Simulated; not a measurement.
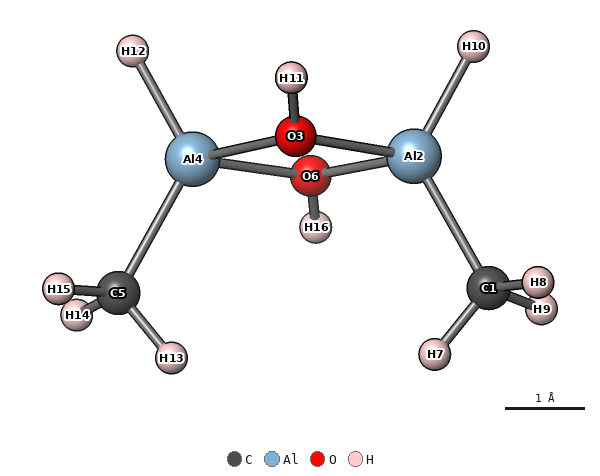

Fig. 1: The starting structure (ball-and-stick view, seen at a tilt; atoms are numbered from 1 in the order of the input). Sticks mark near contacts. Bond lengths as drawn: Al–C 1.95 Å, Al–H 1.59 Å, Al–O 1.86 Å, C–H 1.09 to 1.10 Å and H–O 0.96 Å.

Run report: C$_{2}$H$_{10}$Al$_{2}$O$_{2}$, molecular dynamics (part 1 of 2)

- system: C$_{2}$H$_{10}$Al$_{2}$O$_{2}$, SMILES [CH3][AlH-]1[OH+][AlH-]([CH3])[OH+]1
- method: RKS BLYP-d3bjatm/6-31G*

The geometry comes from this level: PBE0-D4/def2-TZVP. Figures and captions count atoms from 1; the log counts them from 0 in places.

The program's output
```
Functional definition: BLYP
  name "BLYP"
  cite "Becke, Phys. Rev. A 38, 3098 (1988) doi:10.1103/PhysRevA.38.3098"
  cite "Lee, Yang & Parr, Phys. Rev. B 37, 785 (1988) doi:10.1103/PhysRevB.37.785"
  parameter beta = 0.0042
  parameter a = 0.04918
  parameter b = 0.132
  parameter c = 0.2533
  parameter d = 0.349
  exchange = b88_x(beta = beta)
  correlation = lyp_c(a = a, b = b, c = c, d = d)
1468 factors; their error is unknown
mean field evaluation 1: about -19502.2483 eV, gradient 1.1e2 eV
mean field evaluation 2: about -19450.2081 eV, gradient 1.8e2 eV
mean field evaluation 4: about -19525.9326 eV, gradient 1.4e1 eV
mean field evaluation 8: about -19526.3689 eV, gradient 3.0e-1 eV
mean field evaluation 16: about -19526.3090 eV, gradient 4.3e-4 eV
mean field -19526.30903287 eV, -717.5786215504 hartree, gradient 2.3e-5 eV, S^2 0.000000; 0 other end points of the search recorded, 0 dependent functions left out
the calculation of the forces begins
reference -19526.30947104 eV, -717.5786376529 hartree; 32, 32 occupied and 86, 86 virtual orbitals, 1468 factors
md step     0: t =     0.00 fs  T =  1000.0 K  F+E_penalty+E_count = -19527.04230619 eV  E_kin = 1.809640 eV  conserved = -19525.23266621 eV  (27 SCF iters)
these checks for a lower state are left out or cut short: starts, cluster_reference, orbital_swaps, neighbouring_geometries, increment
1468 factors; their error is unknown
mean field -19526.03803665 eV, -717.5686626228 hartree, gradient 1.8e-5 eV, S^2 0.000000; 0 other end points of the search recorded, 0 dependent functions left out
[... from here on the field's lines of each further geometry are left out, up to the last ...]
md step     1: t =     1.00 fs  T =   864.7 K  F+E_penalty+E_count = -19526.77503087 eV  E_kin = 1.564772 eV  conserved = -19525.21026437 eV  (28 SCF iters, 3 dispersion substeps)
md step     2: t =     2.00 fs  T =   715.8 K  F+E_penalty+E_count = -19526.48480750 eV  E_kin = 1.295330 eV  conserved = -19525.18952524 eV  (28 SCF iters, 3 dispersion substeps)
md step     3: t =     3.00 fs  T =   688.1 K  F+E_penalty+E_count = -19526.45366985 eV  E_kin = 1.245155 eV  conserved = -19525.20866940 eV  (29 SCF iters, 3 dispersion substeps)
md step     4: t =     4.00 fs  T =   676.1 K  F+E_penalty+E_count = -19526.44115467 eV  E_kin = 1.223526 eV  conserved = -19525.21796435 eV  (29 SCF iters, 3 dispersion substeps)
md step     5: t =     5.00 fs  T =   592.3 K  F+E_penalty+E_count = -19526.28219073 eV  E_kin = 1.071860 eV  conserved = -19525.21090975 eV  (30 SCF iters, 3 dispersion substeps)
md step     6: t =     6.00 fs  T =   473.4 K  F+E_penalty+E_count = -19526.05727530 eV  E_kin = 0.856721 eV  conserved = -19525.20141655 eV  (30 SCF iters, 3 dispersion substeps)
md step     7: t =     7.00 fs  T =   392.2 K  F+E_penalty+E_count = -19525.90525438 eV  E_kin = 0.709792 eV  conserved = -19525.19663565 eV  (31 SCF iters, 3 dispersion substeps)
md step     8: t =     8.00 fs  T =   380.3 K  F+E_penalty+E_count = -19525.89023030 eV  E_kin = 0.688294 eV  conserved = -19525.20347334 eV  (31 SCF iters, 3 dispersion substeps)
md step     9: t =     9.00 fs  T =   387.4 K  F+E_penalty+E_count = -19525.91218156 eV  E_kin = 0.700965 eV  conserved = -19525.21320164 eV  (31 SCF iters, 3 dispersion substeps)
md step    10: t =    10.00 fs  T =   366.5 K  F+E_penalty+E_count = -19525.86293777 eV  E_kin = 0.663283 eV  conserved = -19525.20216274 eV  (29 SCF iters, 3 dispersion substeps)
md step    11: t =    11.00 fs  T =   374.7 K  F+E_penalty+E_count = -19525.88146719 eV  E_kin = 0.678148 eV  conserved = -19525.20642872 eV  (29 SCF iters, 3 dispersion substeps)
md step    12: t =    12.00 fs  T =   385.9 K  F+E_penalty+E_count = -19525.91438441 eV  E_kin = 0.698371 eV  conserved = -19525.21982534 eV  (29 SCF iters, 3 dispersion substeps)
md step    13: t =    13.00 fs  T =   332.4 K  F+E_penalty+E_count = -19525.80004442 eV  E_kin = 0.601506 eV  conserved = -19525.20309443 eV  (28 SCF iters, 3 dispersion substeps)
md step    14: t =    14.00 fs  T =   309.0 K  F+E_penalty+E_count = -19525.74704715 eV  E_kin = 0.559198 eV  conserved = -19525.19314764 eV  (30 SCF iters, 3 dispersion substeps)
md step    15: t =    15.00 fs  T =   384.3 K  F+E_penalty+E_count = -19525.89356203 eV  E_kin = 0.695493 eV  conserved = -19525.20426021 eV  (30 SCF iters, 3 dispersion substeps)
md step    16: t =    16.00 fs  T =   491.3 K  F+E_penalty+E_count = -19526.09273107 eV  E_kin = 0.889143 eV  conserved = -19525.21100443 eV  (30 SCF iters, 3 dispersion substeps)
md step    17: t =    17.00 fs  T =   559.4 K  F+E_penalty+E_count = -19526.21779275 eV  E_kin = 1.012313 eV  conserved = -19525.21446503 eV  (29 SCF iters, 3 dispersion substeps)
md step    18: t =    18.00 fs  T =   555.1 K  F+E_penalty+E_count = -19526.20734671 eV  E_kin = 1.004610 eV  conserved = -19525.21347739 eV  (28 SCF iters, 3 dispersion substeps)
md step    19: t =    19.00 fs  T =   515.7 K  F+E_penalty+E_count = -19526.11473885 eV  E_kin = 0.933174 eV  conserved = -19525.19408132 eV  (31 SCF iters, 3 dispersion substeps)
the calculation of the forces begins
reference -19525.46168783 eV, -717.5474821945 hartree; 32, 32 occupied and 86, 86 virtual orbitals, 1468 factors
1468 factors; their error is unknown
mean field evaluation 192: about -19525.4612 eV, gradient 7.9e-3 eV
mean field -19525.46124892 eV, -717.5474660650 hartree, gradient 7.4e-6 eV, S^2 0.000000; 1 other end points of the search recorded, 0 dependent functions left out
the calculation of the forces begins
reference -19525.46168783 eV, -717.5474821945 hartree; 32, 32 occupied and 86, 86 virtual orbitals, 1468 factors
md step    20: t =    20.00 fs  T =   560.5 K  F+E_penalty+E_count = -19526.19905937 eV  E_kin = 1.014339 eV  conserved = -19525.19911871 eV  (28 SCF iters, 3 dispersion substeps)
```

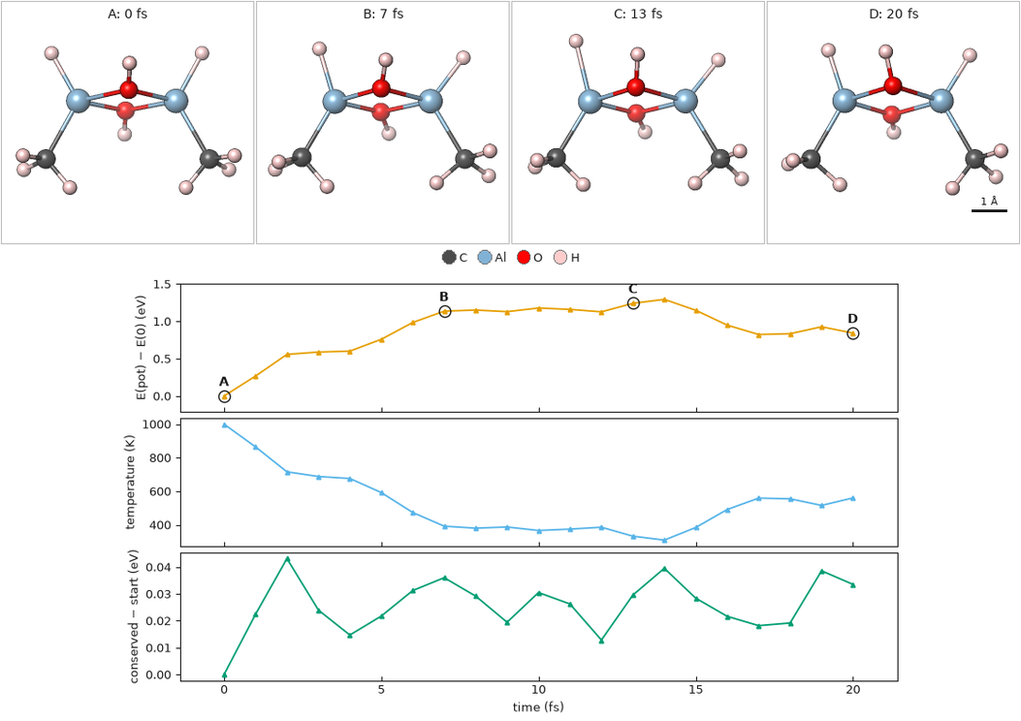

Fig. 2: Frames of the molecular dynamics (ball-and-stick, seen on its broad side) above the curves, on which the letters mark them. The trajectory kept here has 21 frames over 20 fs. The temperature starts at 1000 K, ranges from 309 to 1000 K and averages 440 K over the second half. The potential energy ends 0.843 eV above its first value. The conserved quantity stays within 0.043 eV. After an unweighted best fit of the last frame on the first, the root-mean-square displacement is 0.22 Å, and H11 has moved furthest (0.48 Å).

```
Total energy: -19526.19949828 eV, -717.5745962283 hartree
Atom 0 at    -1.413530     2.005968    -0.568040 Å, force     1.172655     2.543142    -0.960472 eV/Å
Atom 1 at    -0.837824     0.973051     0.978398 Å, force    -0.118439     0.505302     0.311296 eV/Å
Atom 2 at     1.112338     0.563193     1.076134 Å, force    -0.275096     0.289656     0.895370 eV/Å
Atom 3 at     0.866523    -1.209919     0.592352 Å, force    -0.481770    -0.515689    -0.726939 eV/Å
Atom 4 at     1.292910    -1.809670    -1.217856 Å, force    -1.239809    -0.605576     0.477278 eV/Å
Atom 5 at    -1.001331    -0.793239     0.511591 Å, force     3.200252     1.014914     2.065936 eV/Å
Atom 6 at    -0.874299     1.738004    -1.525818 Å, force    -0.103017     0.062530     0.662223 eV/Å
Atom 7 at    -1.009164     3.144853    -0.340873 Å, force    -1.074707    -2.175799    -0.577471 eV/Å
Atom 8 at    -2.478212     2.088603    -0.913008 Å, force     0.405411     0.008758     0.684546 eV/Å
Atom 9 at    -1.400193     1.356701     2.423029 Å, force     0.187842    -0.054733     0.100726 eV/Å
Atom 10 at     1.493755     0.413829     2.003146 Å, force    -0.633113     0.618241    -1.066338 eV/Å
Atom 11 at     1.184312    -1.786462     1.980543 Å, force     0.309763    -0.736683     0.790678 eV/Å
Atom 12 at     0.619912    -1.151219    -1.818061 Å, force     0.684656    -0.141718    -0.229953 eV/Å
Atom 13 at     0.855634    -2.867981    -1.340378 Å, force     1.020830     1.038495    -0.075589 eV/Å
Atom 14 at     2.367340    -1.690258    -1.426388 Å, force    -0.221131    -0.323677    -0.546627 eV/Å
Atom 15 at    -1.736545    -1.141758     0.100962 Å, force    -2.834326    -1.527165    -1.804663 eV/Å
Dipole moment:    -0.067912    -0.190348    -0.133496 e Å
```

Trajectory as extended XYZ (Å, eV, eV/Å), 21 frames, from step=0 to step=20
```
16
Properties=species:S:1:pos:R:3:forces:R:3 step=0 time_fs=0.0 energy=-19527.04231 temperature=1000.0
C    -1.3648    2.0439   -0.5740    0.0222  -0.0758   0.0812
Al   -0.8172    0.9980    0.9786   -0.3987   0.5502   0.2058
O     0.9891    0.5479    0.9900    0.0328   0.1196  -0.5674
Al    0.8185   -1.2635    0.5960    0.4154  -0.5752   0.0155
C     1.3702   -1.7375   -1.2138   -0.0505   0.0249   0.0982
O    -0.9874   -0.8203    0.6270    0.0199  -0.0798   0.5563
H    -0.9118    1.6806   -1.5019    0.1289  -0.0979  -0.2915
H    -1.0810    3.0958   -0.4654    0.0857   0.3278   0.0191
H    -2.4514    2.0302   -0.7124   -0.3378   0.0099  -0.0684
H    -1.2468    1.3828    2.4598   -0.0355   0.0441   0.1464
H     1.5692    0.8491    1.6898    0.5405   0.2729   0.6978
H     1.2710   -2.0979    1.8710    0.0525  -0.0779   0.1258
H     1.0330   -1.0078   -1.9567   -0.0952   0.2121  -0.2390
H     0.9813   -2.7162   -1.5155   -0.1117  -0.3028  -0.1213
H     2.4603   -1.8009   -1.2937    0.3365  -0.0190  -0.0396
H    -1.6321   -1.1841    0.0212   -0.6053  -0.3330  -0.6190
16
Properties=species:S:1:pos:R:3:forces:R:3 step=1 time_fs=1.0 energy=-19526.77503 temperature=864.7
C    -1.3723    2.0441   -0.5728   -0.2472  -1.8296   0.2248
Al   -0.8151    0.9938    0.9770   -0.5391   0.6206   0.2862
O     0.9949    0.5340    0.9925    0.5786   0.9306   0.2680
Al    0.8205   -1.2549    0.5941    0.2341  -0.4905  -0.4195
C     1.3608   -1.7413   -1.2054    0.4957   0.6765   0.2215
O    -0.9848   -0.8178    0.6196    1.9129   0.9162   2.1791
H    -0.8891    1.6690   -1.4690    0.1750  -0.1725  -0.6322
H    -1.0908    3.0392   -0.4531    0.7273   2.3140   0.2358
H    -2.4466    2.0614   -0.7312   -0.6167  -0.1502  -0.1313
H    -1.2900    1.3918    2.4464    0.0623   0.0056   0.1273
H     1.5654    0.8539    1.7225   -0.0962  -0.1483  -0.1392
H     1.2462   -2.0203    1.8575    0.2709  -0.5337   0.7169
H     1.0313   -1.0119   -1.9429   -0.2919   0.3346  -0.3917
H     1.0098   -2.7025   -1.5084   -0.6195  -1.1608  -0.3817
H     2.4443   -1.8033   -1.3312    0.5033   0.0598   0.1272
H    -1.6342   -1.1386    0.0639   -2.5496  -1.3724  -2.2912
16
Properties=species:S:1:pos:R:3:forces:R:3 step=2 time_fs=2.0 energy=-19526.48481 temperature=715.8
C    -1.3799    2.0428   -0.5714   -0.4995  -3.0491   0.1581
Al   -0.8132    0.9897    0.9754   -0.6796   0.7004   0.3860
O     1.0011    0.5206    0.9953    0.9490   1.7111   0.9491
Al    0.8226   -1.2465    0.5921    0.0581  -0.4744  -0.8618
C     1.3519   -1.7444   -1.1969    0.9892   1.0591   0.1026
O    -0.9810   -0.8147    0.6135    2.1407   0.9337   2.2413
H    -0.8646    1.6557   -1.4422    0.1217  -0.1480  -0.7603
H    -1.0937    3.0047   -0.4385    1.2110   3.6357   0.4229
H    -2.4476    2.0912   -0.7514   -0.6610  -0.2732  -0.1730
H    -1.3325    1.4008    2.4343    0.1647  -0.0365   0.0891
H     1.5606    0.8572    1.7539   -0.5532  -0.5094  -0.8254
H     1.2240   -1.9477    1.8508    0.4731  -0.9493   1.3077
H     1.0268   -1.0128   -1.9328   -0.4254   0.3313  -0.4227
H     1.0323   -2.6999   -1.5049   -0.9364  -1.6327  -0.5262
H     2.4332   -1.8052   -1.3674    0.4792   0.1412   0.2962
H    -1.6606   -1.1062    0.0847   -2.8315  -1.4399  -2.3837
16
Properties=species:S:1:pos:R:3:forces:R:3 step=3 time_fs=3.0 energy=-19526.45367 temperature=688.1
C    -1.3880    2.0391   -0.5698   -0.3348  -2.5502   0.0813
Al   -0.8115    0.9860    0.9740   -0.8207   0.7821   0.4892
O     1.0078    0.5083    0.9985    1.0119   2.3282   1.2568
Al    0.8247   -1.2383    0.5897   -0.0498  -0.6123  -1.1180
C     1.3438   -1.7468   -1.1882    1.2910   0.8619  -0.3822
O    -0.9759   -0.8112    0.6087    0.1632   0.0854   0.7447
H    -0.8390    1.6410   -1.4227   -0.0470  -0.0139  -0.6801
H    -1.0849    3.0051   -0.4199    1.1226   3.0988   0.3608
H    -2.4550    2.1184   -0.7731   -0.4471  -0.3594  -0.1693
H    -1.3735    1.4095    2.4229    0.2681  -0.0785   0.0414
H     1.5506    0.8557    1.7774   -0.6946  -0.6985  -1.1346
H     1.2063   -1.8842    1.8566    0.6003  -1.2188   1.7029
H     1.0182   -1.0105   -1.9268   -0.4809   0.1943  -0.3235
H     1.0459   -2.7129   -1.5064   -0.9687  -1.3846  -0.4381
H     2.4266   -1.8057   -1.4008    0.2975   0.2085   0.4645
H    -1.7142   -1.0876    0.0827   -0.9110  -0.6431  -0.8958
16
Properties=species:S:1:pos:R:3:forces:R:3 step=4 time_fs=4.0 energy=-19526.44116 temperature=676.1
C    -1.3963    2.0333   -0.5682    0.1945  -0.8526   0.0653
Al   -0.8101    0.9825    0.9728   -0.9566   0.8620   0.5831
O     1.0152    0.4974    1.0026    0.7712   2.7178   1.1328
Al    0.8269   -1.2303    0.5869   -0.0541  -0.9375  -1.0105
C     1.3367   -1.7484   -1.1799    1.4008   0.2099  -1.1336
O    -0.9707   -0.8075    0.6044   -1.9786  -0.6536  -0.6383
H    -0.8139    1.6262   -1.4097   -0.2925   0.1906  -0.4739
H    -1.0654    3.0351   -0.3978    0.5576   1.2644   0.0604
H    -2.4667    2.1422   -0.7965   -0.0597  -0.4190  -0.1138
H    -1.4120    1.4174    2.4120    0.3675  -0.1189  -0.0059
H     1.5339    0.8475    1.7901   -0.5238  -0.6815  -1.0055
H     1.1944   -1.8324    1.8788    0.6091  -1.2774   1.7251
H     1.0050   -1.0064   -1.9239   -0.4679  -0.0300  -0.1353
H     1.0502   -2.7391   -1.5121   -0.7964  -0.5732  -0.1567
H     2.4229   -1.8042   -1.4297    0.0451   0.2492   0.6170
H    -1.7765   -1.0751    0.0722    1.1838   0.0499   0.4899
16
Properties=species:S:1:pos:R:3:forces:R:3 step=5 time_fs=5.0 energy=-19526.28219 temperature=592.3
C    -1.4045    2.0269   -0.5665    0.7316   0.7225   0.0185
Al   -0.8090    0.9793    0.9717   -1.0754   0.9400   0.6603
O     1.0230    0.4881    1.0073    0.2695   2.8525   0.5698
Al    0.8289   -1.2226    0.5838    0.0249  -1.3937  -0.5211
C     1.3307   -1.7499   -1.1725    1.3860  -0.5060  -1.9079
O    -0.9667   -0.8042    0.5996   -3.2332  -0.9981  -1.3244
H    -0.7915    1.6132   -1.4012   -0.5457   0.4019  -0.2435
H    -1.0406    3.0772   -0.3751   -0.0544  -0.4820  -0.2643
H    -2.4789    2.1619   -0.8210    0.3597  -0.4600  -0.0211
H    -1.4469    1.4242    2.4010    0.4570  -0.1562  -0.0435
H     1.5121    0.8328    1.7931   -0.0842  -0.4581  -0.4314
H     1.1883   -1.7928    1.9175    0.5078  -1.1517   1.3520
H     0.9873   -1.0025   -1.9223   -0.4095  -0.2690   0.0767
H     1.0469   -2.7709   -1.5193   -0.5633   0.3460   0.1709
H     2.4196   -1.8003   -1.4528   -0.1842   0.2590   0.7317
H    -1.8274   -1.0622    0.0663    2.4134   0.3530   1.1773
16
Properties=species:S:1:pos:R:3:forces:R:3 step=6 time_fs=6.0 energy=-19526.05727 temperature=473.4
C    -1.4121    2.0210   -0.5648    1.1218   1.6763  -0.0753
Al   -0.8084    0.9765    0.9709   -1.1644   1.0119   0.7162
O     1.0310    0.4806    1.0124   -0.3799   2.7797  -0.3211
Al    0.8310   -1.2154    0.5805    0.1296  -1.8734   0.1914
C     1.3258   -1.7518   -1.1666    1.2801  -1.0244  -2.5000
O    -0.9647   -0.8016    0.5941   -3.6449  -1.0609  -1.4801
H    -0.7744    1.6040   -1.3950   -0.7398   0.5626  -0.0673
H    -1.0163    3.1147   -0.3550   -0.4935  -1.5813  -0.4892
H    -2.4877    2.1772   -0.8457    0.6799  -0.4830   0.0830
H    -1.4774    1.4296    2.3896    0.5309  -0.1874  -0.0627
H     1.4896    0.8137    1.7920    0.5089  -0.0926   0.4739
H     1.1871   -1.7642    1.9691    0.3489  -0.9330   0.7344
H     0.9657   -1.0012   -1.9200   -0.3305  -0.4578   0.2529
H     1.0382   -2.7994   -1.5249   -0.3556   1.0467   0.4314
H     2.4146   -1.7940   -1.4688   -0.3196   0.2416   0.7873
H    -1.8553   -1.0459    0.0717    2.8279   0.3751   1.3252
16
Properties=species:S:1:pos:R:3:forces:R:3 step=7 time_fs=7.0 energy=-19525.90525 temperature=392.2
C    -1.4188    2.0165   -0.5632    1.3961   2.1179  -0.1567
Al   -0.8081    0.9740    0.9704   -1.2141   1.0710   0.7469
O     1.0388    0.4747    1.0173   -0.9095   2.6954  -1.1238
Al    0.8332   -1.2089    0.5773    0.2083  -2.2899   0.9179
C     1.3220   -1.7545   -1.1628    1.0812  -1.2854  -2.8064
O    -0.9649   -0.7996    0.5877   -3.3100  -0.9262  -1.2387
H    -0.7643    1.6003   -1.3895   -0.8308   0.6388   0.0149
H    -0.9967    3.1371   -0.3395   -0.7521  -2.1065  -0.6068
H    -2.4900    2.1879   -0.8695    0.8209  -0.4837   0.1737
H    -1.5029    1.4331    2.3776    0.5842  -0.2097  -0.0571
H     1.4720    0.7937    1.7954    0.9832   0.2161   1.2890
H     1.1892   -1.7446    2.0277    0.1875  -0.7076   0.0733
H     0.9409   -1.0044   -1.9152   -0.2505  -0.5562   0.3549
H     1.0261   -2.8178   -1.5264   -0.1980   1.4242   0.5841
H     2.4065   -1.7853   -1.4773   -0.3206   0.2047   0.7696
H    -1.8561   -1.0260    0.0898    2.5243   0.1970   1.0654
```

Timing: the run behind this (16 atoms in its input) took 39 s (wall time) on 4 threads of Arm Neoverse V2. Launch command: `dft run in.yaml --threads 4 --pin off --events-out ev --progress --plain --max-ram 11315MiB`. The host was shared, so the time is rough. The program was a development build.
